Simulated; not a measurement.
System: Li₂SbMo₃, space group R-3m, 6 atoms in the cell.

Space group R-3m:H (No. 166). a = 5.122 Å, b = 5.122 Å, c = 14.514 Å, α = 90.00°, β = 90.00°, γ = 120.00°
```
atom  site  symmetry       x       y       z
  Li    6c        3m  0.6667  0.3333  0.9557
  Sb    3a       -3m  0.0000  0.0000  0.0000
  Mo    9d      .2/m  0.1667  0.8333  0.8333
```

Method: DFT PBE, scalar-relativistic, plane waves, PAW, no spin polarisation, 12×12×12 k mesh, 420 eV cutoff, Gaussian smearing of 0.1 eV.

What does the calculation give for the electronic structure? The path is Γ–T–H2|H0–L–Γ–S0|S2–F–Γ.

A metal: bands cross the Fermi level along this path. At Γ the nearest levels lie 1.80 eV below and 0.06 eV above the Fermi level. The density of states at the Fermi level is about 4.2 per eV and cell (mean within 0.25 eV), or 0.71 per atom. By projected weight, the states within 0.3 eV of the Fermi level are Mo almost alone.

The structure is an invented one, so it need not be a known or stable phase.

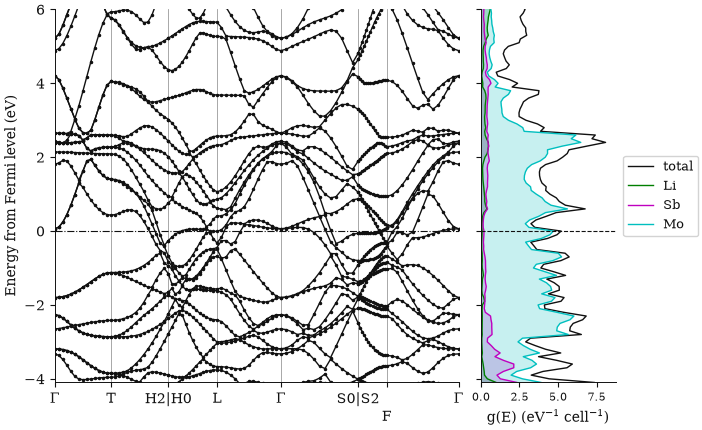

Band structure and density of states. Energies are counted from the Fermi level. The partial curves are projected on Löwdin-orthogonalised atomic shells.

Time and hardware: the PBE single point behind this (6 atoms in its input) needed 2 min of wall time on one thread of Intel Xeon Platinum 8488C (Sapphire Rapids), with a peak memory of 1.3 GiB. Command: `dft run input.yaml --threads 1 --pin off --max-ram 2560MiB --backend cpu --events-out ev --progress --plain --runs-dir out`. The host was shared, and the program was a development build.
